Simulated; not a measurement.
# BaTiO3: other elements on the same sites, part 3 of 3

The structure type of BaTiO3 is kept and its elements are changed: Ba → Sr. Wanted are volume, gap and formation energy of each.

DFT r2SCAN, scalar-relativistic, plane waves, PAW. The steps go on from the part before.

### Step 5. Full relaxation (SrTiO3)

input.yaml reads:

```yaml
crystal:
  lattice:
    - [3.8969233955, 0.0, 0.0]
    - [0.0, 2.7682948555, 2.772051337]
    - [0.0, -2.7682948555, 2.772051337]
  atoms:
    - { symbol: Sr, position: [0.0, 0.0028018783, 0.0028018783] }
    - { symbol: Ti, position: [0.5, 0.506774023, 0.506774023] }
    - { symbol: O, position: [0.5, 0.9902230042, 0.4904517856] }
    - { symbol: O, position: [0.5, 0.4904517856, 0.9902230042] }
    - { symbol: O, position: [0.0, 0.4896493089, 0.4896493089] }
basis:
  ecutwfc: 500
kpoints:
  mp_grid: { grid: [8, 8, 8] }
hamiltonian:
  xc: r2scan
scf:
  occupations: { method: gaussian, width: 0.02 }
output:
  forces: true
  stress: true
  eigenvalues: true
relax:
  adjacent_minimum: "off"
  f_tol: 0.01
  max_steps: 60
  cell: { stress_tol: 0.1 }
```

Command:

```sh
dft run input.yaml --threads 1 --pin off --max-ram 2560MiB --backend cpu --events-out ev --progress --plain --runs-dir out
```

What it wrote:

```text
Warning: RAYON_NUM_THREADS=1 ignored (pool sized by the plan → 1); use --threads N
Engine: dft, x86_64-unknown-linux-gnu
Pseudopotentials: kind: paw
Pseudopotential: Sr, paw, valence charge 10, recommended cutoff 500 eV (meta_gga), Sr.paw
Pseudopotential: Ti, paw, valence charge 12, recommended cutoff 500 eV (meta_gga), Ti.paw
Pseudopotential: O, paw, valence charge 6, recommended cutoff 500 eV (meta_gga), O.paw
Functional definition: r2SCAN
  parameter k0 = 0.174
  parameter k1 = 0.065
  parameter a1 = 4.9479
  exchange = r2scan_x(k0 = k0, k1 = k1, a1 = a1)
  correlation = r2scan_c
Crystal: 5 atoms, lattice volume = 59.809 Å³
Basis set: ecut = 500 eV, 1515 PW (Γ), exchange–correlation on 120×120×120 points (64 copies of the dense FFT grid, shifted against one another)
Bands: 25, of which v1, the nominal top of the filled ones, is band 20 counted from 1 (19 counted from 0)
Symmetry: 4 space group operations
Space group: Amm2 (ITA 38), of the structure as read, at distance tolerance 3.9e-5 Å
k-points: 105 of 512 (time reversal used)
Non-local potential: Sr, projectors of the file, l = 0: 3, l = 1: 2, l = 2: 2
Non-local potential: Ti, projectors of the file, l = 0: 3, l = 1: 2, l = 2: 3, l = 3: 1
Non-local potential: O, projectors of the file, l = 0: 2, l = 1: 2, l = 2: 1
PAW form: soft (Blöchl's): semilocal exchange-correlation on the pseudo side does not see the compensation charge
PAW frozen core: Sr, regenerated for the run's functional (the file was generated under x = pbe(κ = 0.804, μ = 0.2195149727645171), c = pbe(β = 0.06672455060314922))
PAW frozen core: Ti, regenerated for the run's functional (the file was generated under x = pbe(κ = 0.804, μ = 0.2195149727645171), c = pbe(β = 0.06672455060314922))
PAW frozen core: O, regenerated for the run's functional (the file was generated under x = pbe(κ = 0.804, μ = 0.2195149727645171), c = pbe(β = 0.06672455060314922))
PAW one-centre angular grid: Sr, 302 points (default); XC on 160 Gauss nodes
PAW one-centre angular grid: Ti, 590 points (default); XC on 160 Gauss nodes
PAW one-centre angular grid: O, 302 points (default); XC on 160 Gauss nodes
Initial density: superposition of atomic densities (neutral atoms: chi_scale 0, normalization atom), corrected by the library's trained network
Initial wavefunctions: pseudopotential atomic-orbital guess
Functional: x = r2scan, c = r2scan; τ floored in thin density (d = 2e-4 eV/Å³)
SCF iter   1: F=—  HF=-7774.618868 eV  |F-HF|=—  |Δ(HF+E_count)|=         —  Δρ=1.99e-2  dr2=2.86e-1  dr2_τ=2.51e-1  ethr=1.77e-3  ⟨swp⟩=7.6  Hψ=14342  notcnv=0
preconditioner: auto → Resta (q_TF=auto, 2.551 Å⁻¹)  ε∞=4.9  [insulator: Δε(μ)=2.831 eV  Ē_g=13.394 eV  σ=0.020 eV  W_gap=1.00  n_scr=18 (ndim 8)  ℏωp=26.3 eV  f_vac=0.000  D(μ)=0.00/eV (n_scr^D=0)  ε∞_Penn≈4.9]
SCF iter   2: F=—  HF=-7774.726916 eV  |F-HF|=—  |Δ(HF+E_count)|=   1.08e-1  Δρ=8.97e-3  dr2=2.17e-2  dr2_τ=1.35e-2  ethr=7.16e-4  ⟨swp⟩=3.1  Hψ=6044  notcnv=0  defer=105
SCF iter   3: F=—  HF=-7774.724837 eV  |F-HF|=—  |Δ(HF+E_count)|=   2.08e-3  Δρ=3.45e-3  dr2=3.80e-3  dr2_τ=3.78e-4  ethr=5.43e-5  ⟨swp⟩=2.0  Hψ=4177  notcnv=0  defer=105
SCF iter   4: F=—  HF=-7774.724729 eV  |F-HF|=—  |Δ(HF+E_count)|=   1.09e-4  Δρ=1.19e-3  dr2=4.87e-4  dr2_τ=9.24e-5  ethr=9.50e-6  ⟨swp⟩=2.1  Hψ=3906  notcnv=0  defer=105
SCF iter   5: F=—  HF=-7774.724672 eV  |F-HF|=—  |Δ(HF+E_count)|=   5.64e-5  Δρ=2.38e-4  dr2=2.38e-5  dr2_τ=2.15e-6  ethr=1.22e-6  ⟨swp⟩=2.5  Hψ=3934  notcnv=0  defer=105
SCF iter   6: F=—  HF=-7774.724676 eV  |F-HF|=—  |Δ(HF+E_count)|=   4.06e-6  Δρ=8.61e-5  dr2=4.29e-6  dr2_τ=4.90e-7  ethr=5.95e-8  ⟨swp⟩=2.2  Hψ=4044  notcnv=0  defer=105
SCF iter   7: F=—  HF=-7774.724676 eV  |F-HF|=—  |Δ(HF+E_count)|=   5.91e-7  Δρ=3.11e-5  dr2=5.32e-7  dr2_τ=7.24e-8  ethr=1.07e-8  ⟨swp⟩=2.0  Hψ=3893  notcnv=0  defer=105
SCF iter   8: F=-7774.724676 eV  HF=-7774.724676 eV  |F-HF|=3.95e-8  |Δ(HF+E_count)|=   5.08e-8  Δρ=9.93e-6  dr2=6.19e-8  dr2_τ=4.74e-9  ethr=2.50e-10  ⟨swp⟩=11.2  Hψ=12874  notcnv=0
SCF 1 converged in 8 iterations: F = -7774.724676 eV  dr2 = 6.19e-8
relax step   1: F+E_penalty+E_count = -7774.72467555 eV  Δ(F+E_penalty+E_count) = +0.000e0 eV  max|allowed force component| = 1.849e-2 eV/Å  Δτ_max = 0.0000 Å  P = +0.036 GPa  Ω = 59.809 Å³  (8 SCF iters, dr2 threshold 1.00e-7 eV, accepted)
Crystal: 5 atoms, lattice volume = 59.830 Å³
Initial density: handed on by an earlier stage of this run
Initial wavefunctions: those handed on with the density
iter 1 solved again at ethr=4.93e-7 eV; its pass at ethr=3.10e-3 eV (dr2=1.97e-4 eV) is discarded
SCF iter   1: F=—  HF=-7774.724134 eV  |F-HF|=—  |Δ(HF+E_count)|=         —  Δρ=5.46e-4  dr2=2.19e-4  dr2_τ=2.36e-3  ethr=4.93e-7  ⟨swp⟩=3.4  Hψ=14798  notcnv=0
preconditioner: auto → Resta (q_TF=auto, 2.551 Å⁻¹)  ε∞=5.1  [insulator: Δε(μ)=2.362 eV  Ē_g=12.990 eV  σ=0.020 eV  W_gap=1.00  n_scr=18 (ndim 8)  ℏωp=26.3 eV  f_vac=0.000  D(μ)=0.00/eV (n_scr^D=0)  ε∞_Penn≈5.1]
SCF iter   2: F=—  HF=-7774.724759 eV  |F-HF|=—  |Δ(HF+E_count)|=   6.25e-4  Δρ=3.04e-4  dr2=7.01e-5  dr2_τ=3.11e-6  ethr=4.93e-7  ⟨swp⟩=2.0  Hψ=4517  notcnv=0
SCF iter   3: F=—  HF=-7774.724738 eV  |F-HF|=—  |Δ(HF+E_count)|=   2.12e-5  Δρ=9.43e-5  dr2=5.06e-6  dr2_τ=8.76e-7  ethr=1.75e-7  ⟨swp⟩=2.0  Hψ=3846  notcnv=0
SCF iter   4: F=—  HF=-7774.724740 eV  |F-HF|=—  |Δ(HF+E_count)|=   1.39e-6  Δρ=5.86e-5  dr2=1.75e-6  dr2_τ=2.87e-7  ethr=1.27e-8  ⟨swp⟩=2.0  Hψ=4124  notcnv=0
SCF iter   5: F=-7774.724740 eV  HF=-7774.724740 eV  |F-HF|=2.69e-8  |Δ(HF+E_count)|=   1.21e-7  Δρ=1.66e-5  dr2=1.48e-7  dr2_τ=1.22e-8  ethr=7.67e-10  ⟨swp⟩=3.3  Hψ=11146  notcnv=0
SCF 2 converged in 5 iterations: F = -7774.724740 eV  dr2 = 1.48e-7
relax step   2: F+E_penalty+E_count = -7774.72473963 eV  Δ(F+E_penalty+E_count) = -6.408e-5 eV  max|allowed force component| = 1.965e-2 eV/Å  Δτ_max = 0.0064 Å  P = +0.001 GPa  Ω = 59.830 Å³  energy of the carried Pulay correction = -9.951e-6 eV  (5 SCF iters, dr2 threshold 3.07e-7 eV, accepted)
Crystal: 5 atoms, lattice volume = 59.824 Å³
Basis set: ecut = 500 eV, 1507 PW (Γ), exchange–correlation on 120×120×120 points (64 copies of the dense FFT grid, shifted against one another)
iter 1 solved again at ethr=8.66e-8 eV; its pass at ethr=3.10e-3 eV (dr2=3.46e-5 eV) is discarded
SCF iter   1: F=—  HF=-7774.724724 eV  |F-HF|=—  |Δ(HF+E_count)|=         —  Δρ=2.48e-4  dr2=3.83e-5  dr2_τ=4.50e-4  ethr=8.66e-8  ⟨swp⟩=3.1  Hψ=15426  notcnv=0
preconditioner: auto → Resta (q_TF=auto, 2.551 Å⁻¹)  ε∞=5.1  [insulator: Δε(μ)=2.361 eV  Ē_g=12.990 eV  σ=0.020 eV  W_gap=1.00  n_scr=18 (ndim 8)  ℏωp=26.3 eV  f_vac=0.000  D(μ)=0.00/eV (n_scr^D=0)  ε∞_Penn≈5.1]
SCF iter   2: F=—  HF=-7774.724835 eV  |F-HF|=—  |Δ(HF+E_count)|=   1.12e-4  Δρ=1.36e-4  dr2=1.20e-5  dr2_τ=6.18e-7  ethr=8.66e-8  ⟨swp⟩=2.0  Hψ=4485  notcnv=0
SCF iter   3: F=—  HF=-7774.724832 eV  |F-HF|=—  |Δ(HF+E_count)|=   3.38e-6  Δρ=4.87e-5  dr2=1.27e-6  dr2_τ=2.26e-7  ethr=3.01e-8  ⟨swp⟩=2.0  Hψ=3826  notcnv=0
SCF iter   4: F=—  HF=-7774.724832 eV  |F-HF|=—  |Δ(HF+E_count)|=   1.32e-7  Δρ=2.27e-5  dr2=2.50e-7  dr2_τ=4.51e-8  ethr=3.17e-9  ⟨swp⟩=2.0  Hψ=4074  notcnv=0
SCF iter   5: F=-7774.724832 eV  HF=-7774.724832 eV  |F-HF|=1.29e-9  |Δ(HF+E_count)|=   5.65e-8  Δρ=7.19e-6  dr2=2.55e-8  dr2_τ=3.72e-9  ethr=1.90e-10  ⟨swp⟩=6.1  Hψ=11432  notcnv=0
SCF 3 converged in 5 iterations: F = -7774.724832 eV  dr2 = 2.55e-8
relax step   3: F+E_penalty+E_count = -7774.72483226 eV  Δ(F+E_penalty+E_count) = -9.263e-5 eV  max|allowed force component| = 4.020e-3 eV/Å  Δτ_max = 0.0027 Å  P = -0.001 GPa  Ω = 59.824 Å³  energy of the carried Pulay correction = -7.192e-6 eV  (5 SCF iters, dr2 threshold 7.61e-8 eV, accepted)
Initial wavefunctions: pseudopotential atomic-orbital guess (no wavefunctions were taken with the density)
iter 1 solved again at ethr=2.85e-7 eV; its pass at ethr=3.10e-3 eV (dr2=1.14e-4 eV) is discarded
SCF iter   1: F=—  HF=-7774.724836 eV  |F-HF|=—  |Δ(HF+E_count)|=         —  Δρ=4.19e-5  dr2=5.23e-8  dr2_τ=8.08e-9  ethr=2.85e-7  ⟨swp⟩=4.0  Hψ=21785  notcnv=0
eigensolver tolerance schedule: the retry pair's looser diagonalisation over-reported the residual by 2179.95 of it (diagonalisation noise at 0.25 of the residual, at the tolerance the schedule requests for it); recorded, not acted on — ethr = c·dr2/N_el stays at c = 1.0e-1
SCF iter   2: F=—  HF=-7774.724841 eV  |F-HF|=—  |Δ(HF+E_count)|=   5.36e-6  Δρ=2.15e-5  dr2=1.79e-8  dr2_τ=1.37e-7  ethr=1.31e-10  ⟨swp⟩=3.2  Hψ=5979  notcnv=0
SCF iter   3: F=—  HF=-7774.724842 eV  |F-HF|=—  |Δ(HF+E_count)|=   8.56e-7  Δρ=9.33e-6  dr2=5.80e-9  dr2_τ=2.52e-8  ethr=4.49e-11  ⟨swp⟩=2.0  Hψ=4190  notcnv=0
SCF iter   4: F=—  HF=-7774.724842 eV  |F-HF|=—  |Δ(HF+E_count)|=   1.93e-7  Δρ=1.28e-6  dr2=8.74e-10  dr2_τ=2.63e-10  ethr=1.45e-11  ⟨swp⟩=2.0  Hψ=4185  notcnv=0
SCF iter   5: F=—  HF=-7774.724842 eV  |F-HF|=—  |Δ(HF+E_count)|=   2.55e-9  Δρ=1.31e-6  dr2=1.84e-10  dr2_τ=4.70e-10  ethr=1.00e-12  ⟨swp⟩=3.5  Hψ=11114  notcnv=0
SCF iter   6: F=-7774.724842 eV  HF=-7774.724842 eV  |F-HF|=8.19e-12  |Δ(HF+E_count)|=   3.39e-9  Δρ=3.55e-7  dr2=5.42e-11  dr2_τ=1.36e-11  ethr=1.00e-12  ⟨swp⟩=5.0  Hψ=9696  notcnv=0
SCF 4 converged in 6 iterations: F = -7774.724842 eV  dr2 = 5.42e-11
relax step   4: F+E_penalty+E_count = -7774.72484225 eV  Δ(F+E_penalty+E_count) = -9.991e-6 eV  max|allowed force component| = 3.846e-3 eV/Å  Δτ_max = 0.0000 Å  P = -0.001 GPa  Ω = 59.824 Å³  stress off target by 8.21e-2 GPa  SCF on the basis re-selected at this cell (its energy is not comparable with the rows above)  (6 SCF iters)
basis re-selected at this cell: Δ(F+E_penalty+E_count) = -9.991e-6 eV, ΔP = -0.000 GPa vs the last step (what re-selecting the basis moved, of the pressure what is left beyond the Pulay correction that the steps carried, after the strain that the cell walked since its last selection, with what the two solves' SCF thresholds leave and, on support functions, any second-order correction that the steps lacked; it is no measure of the basis error at this ecutwfc). This SCF's stress stands 8.21e-2 GPa from its target on what of the cell is left free (relax.cell.stress_tol is 1.00e-1 GPa) and its largest allowed force component is 3.85e-3 eV/Å (relax.f_tol is 1.00e-2 eV/Å): within both
SCF converged after 6 iterations
Free energy (F): -7774.724842 eV
Harris-Foulkes:  -7774.724842 eV  (|F-HF|=8.19e-12)
Internal energy: -7774.724842 eV  (E = F + TS)
E sigma→0 (E₀):  -7774.724842 eV
Fermi energy:    10.772901 eV
--- Per-component energies (eV) ---
  E_band       = -243.627225
  E_kinetic    = 1051.759240
  E_local      = -2391.257016  (includes V_loc(G=0)·N_el)
  E_nonlocal   = 344.521322
  E_hartree    = 837.127534
  E_xc         = -481.572622
  E_vxc        = -634.293259  (∫ρ·V_xc dr)
  E_paw        = -4249.412520  (= ΣΔE_a)
  E_vpaw       = -327.738818  (= ΣTr[D̂ρ^β])
  E_aug_tail   = 0.003205  (compensation charges beyond the density's cutoff)
  E_vtau       = 39.123153  (kinetic-family band-sum trace: ∫τ·v_τ [+ j·A + Jᵃ·Aᵃ] dr)
  E_ewald      = -2885.398668
  E_core_change = -0.495316  (= ΣΔE_core)
  E_smearing   = -0.000000  (= −TS)
  E_closure    = -0.000000  (closes the sum)
  Σ components = -7774.724842   (vs F -7774.724842, Δ=0.00e0)
--- Forces (eV/Å), atoms counted from 1 ---
  atom   1  Sr     0.00000000     0.00000000    -0.00384786
  atom   2  Ti     0.00000000     0.00000000    -0.00367139
  atom   3  O      0.00000000     0.00245258     0.00236942
  atom   4  O      0.00000000    -0.00245258     0.00236942
  atom   5  O      0.00000000     0.00000000     0.00277076
  max |Σ_I F_I| component: 9.63e-6 eV/Å
--- Stress (GPa, compression-positive) ---
        0.082068       0.000000       0.000000
        0.000000      -0.042841       0.000000
        0.000000       0.000000      -0.042208
  P = ⅓ Tr σ = -0.0010 GPa (-0.010 kbar)
--- Band table (eV; the first three rows and the last of 105) ---
  k-point 0: bands = ["-49.0451", "-24.2401", "-24.2369", "-24.2262", "-24.1544", "-8.8122", "-7.8578", "-7.8490", "-5.5309", "-5.5298", "-5.5294", "6.7129", "6.7131", "6.7262", "8.3086", "8.3282", "8.3777", "9.1130", "9.1302", "9.1583", "11.9532", "12.0200", "12.0539", "14.3275", "14.3399"]
  k-point 1: bands = ["-49.0449", "-24.2660", "-24.2379", "-24.2258", "-24.1348", "-8.8064", "-7.8521", "-7.8432", "-5.5241", "-5.5233", "-5.4471", "6.5059", "6.7052", "6.7176", "8.1105", "8.1518", "8.2536", "8.7060", "9.0467", "9.0845", "12.0030", "12.3004", "12.3249", "14.3326", "14.8038"]
  k-point 2: bands = ["-49.0445", "-24.3133", "-24.2368", "-24.2247", "-24.1056", "-8.8377", "-7.8330", "-7.7651", "-5.5076", "-5.5073", "-5.2652", "5.9815", "6.6921", "6.7024", "7.6757", "7.7582", "7.9554", "7.9822", "8.9121", "8.9529", "12.0563", "12.9555", "12.9556", "14.3356", "15.6575"]
  k-point 104: bands = ["-49.0411", "-24.3090", "-24.3052", "-24.2985", "-24.0946", "-7.5100", "-7.4945", "-7.4850", "-5.7853", "-5.7821", "-5.7728", "4.9069", "5.3477", "5.3587", "5.8230", "5.8380", "5.8394", "9.5534", "9.5841", "9.5926", "14.4387", "14.4481", "14.4810", "17.2107", "17.2542"]
--- Relaxed structure (3 steps of the walk, 3 accepted, 1 SCFs on fresh bases) ---
  F+E_penalty+E_count = -7774.72484225 eV   max|allowed force component| = 3.846e-3 eV/Å   (the final SCF, on the basis selected at the relaxed cell)
  cell:  # Å, volume = 59.8243 Å³
    - [3.9009974887907712, 0.0, 0.0]
    - [0.0, 2.767098007718141, 2.7710675642412235]
    - [0.0, -2.767098007718141, 2.7710675642412235]
  atoms:
    - { symbol: Sr, position: [4.7877375156504664e-36, 0.0034577536310820816, 0.0034577536310820816] }
    - { symbol: Ti, position: [0.5, 0.5064564160260023, 0.5064564160260023] }
    - { symbol: O, position: [0.5, 0.9899524765673378, 0.49037064835136435] }
    - { symbol: O, position: [0.5, 0.49037064835136435, 0.9899524765673378] }
    - { symbol: O, position: [4.7877375156504664e-36, 0.4896627054242133, 0.4896627054242133] }
```

It took 2.1 min on 1 thread of Intel Xeon Platinum 8259CL at 2.50GHz (Skylake/Cascade Lake), shared host; peak memory 0.58 GiB.

Relaxation path:

```
step  E - E(step 1) (eV/cell)  largest force component (eV/Å)  pressure (GPa)  volume (Å³)
   1                   0.0000                          0.0185            0.04        59.81
   2                  -0.0001                          0.0196            0.00        59.83
   3                  -0.0002                          0.0040            0.00        59.82
   4                  -0.0002                          0.0038            0.00        59.82
```

Step 1 is the start. Step 4 repeats the geometry before it on a plane-wave basis chosen anew for that cell, so its energy need not be comparable with the rows above.

Lengths and angles in the start's conventional setting:

|  | before | after | change |
| --- | --- | --- | --- |
| a (Å) | 3.897 | 3.901 | +0.1 % |
| b (Å) | 5.537 | 5.534 | 0.0 % |
| c (Å) | 5.544 | 5.542 | 0.0 % |
| volume (Å³/atom) | 11.96 | 11.96 | 0.0 % |
| shortest distance (Å) | 1.895 | 1.894 | 0.0 % |
| space group (0.01 Å) | Amm2 | Amm2 | same |

Forces and stress were held to the start's 4 operations: a distortion of lower symmetry was not tested.

### Step 6. Seeking the band edges (SrTiO3)

input.yaml reads:

```yaml
crystal:
  lattice:
    - [3.9009974888, 0.0, 0.0]
    - [0.0, 2.7670980077, 2.7710675642]
    - [0.0, -2.7670980077, 2.7710675642]
  atoms:
    - { symbol: Sr, position: [0.0, 0.0034577536, 0.0034577536] }
    - { symbol: Ti, position: [0.5, 0.506456416, 0.506456416] }
    - { symbol: O, position: [0.5, 0.9899524766, 0.4903706484] }
    - { symbol: O, position: [0.5, 0.4903706484, 0.9899524766] }
    - { symbol: O, position: [0.0, 0.4896627054, 0.4896627054] }
basis:
  ecutwfc: 500
kpoints:
  mp_grid: { grid: [8, 8, 8] }
  band_path: { path: [VBM, CBM], npoints: 2 }
hamiltonian:
  xc: r2scan
scf:
  occupations: { method: gaussian, width: 0.02 }
output:
  forces: true
  stress: true
  eigenvalues: true
checkpoint:
  read: start.run
  write: ck
  compress: false
  write_wavefunctions: false
  write_every: 100000
```

Command:

```sh
dft run input.yaml --threads 1 --pin off --max-ram 2560MiB --backend cpu --events-out ev --progress --plain --runs-dir out
```

What it wrote, cut to the lines that bear on the results:

```text
[...]
SCF converged after 3 iterations
Free energy (F): -7774.724842 eV
[...]
E sigma→0 (E₀):  -7774.724842 eV
Fermi energy:    10.772887 eV
[...]
--- Forces (eV/Å), atoms counted from 1 ---
  atom   1  Sr     0.00000000     0.00000000    -0.00384664
  atom   2  Ti     0.00000000     0.00000000    -0.00366762
  atom   3  O      0.00000000     0.00245127     0.00236892
  atom   4  O      0.00000000    -0.00245127     0.00236892
  atom   5  O      0.00000000     0.00000000     0.00277180
[...]
--- Stress (GPa, compression-positive) ---
        0.081990       0.000000       0.000000
        0.000000      -0.042927       0.000000
        0.000000       0.000000      -0.042290
  P = ⅓ Tr σ = -0.0011 GPa (-0.011 kbar)
--- Band table (eV; the first three rows and the last of 105) ---
[... band rows left out ...]
[...]
```

It took 63 s on 1 thread of Intel Xeon Platinum 8259CL at 2.50GHz (Skylake/Cascade Lake), shared host; peak memory 0.56 GiB.

start.run is the saved state of the run that this one goes on from.

bands.tsv puts the valence top at k = (0.500, 0.500, 0.500) and the conduction bottom at (0.000, 0.000, 0.000) (fractions of the reciprocal vectors), 2.361 eV apart.

### Step 7. Comparison

```
   swap  formula  volume (Å³/atom)  a (Å)  b (Å)  c (Å)  gap (eV)  space group  ΔH_f (eV/atom)  moment (μB/cell)
   none   BaTiO3             13.02  3.963  4.053  4.053    2.66 i    Amm2 (38)          -3.412              0.00
Ti → Ru   BaRuO3             13.00  4.020  4.020  4.020     metal  Pm-3m (221)          -2.014              2.25
Ba → Sr   SrTiO3             11.96  3.901  3.916  3.916    2.36 i    Amm2 (38)          -3.458              0.00
```

Lengths are those of the computed cell. Gaps are Kohn-Sham gaps over the whole zone (d direct, i indirect). Formation energies count from the elements' standard states in the same functional (gases as molecules), at zero temperature and without zero-point motion. Rows of earlier swaps come from the sessions before.

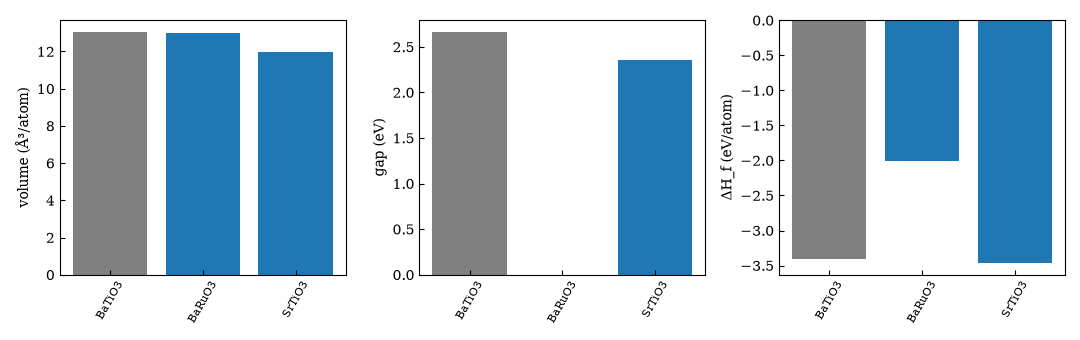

Volume, gap and formation energy of each crystal; the start is grey.

### Step 8. What came out

The summary covers parts 1 to 3.

```
        quantity                                           value
Ba → Sr (SrTiO3)  11.96 Å³/atom, gap 2.36 eV, ΔH_f -3.46 eV/atom
```

In words: The volume per atom runs from -8.1 % (SrTiO3) to -0.2 % (BaRuO3) against the relaxed parent. Some of these crystals carry a moment and others none. The start has a gap, but BaRuO3 comes out metallic. SrTiO3 has the lowest formation energy in this structure (-3.46 eV/atom). A negative value alone does not show stability: other structures and competing compounds were not computed. Starting moments were lost in some runs.
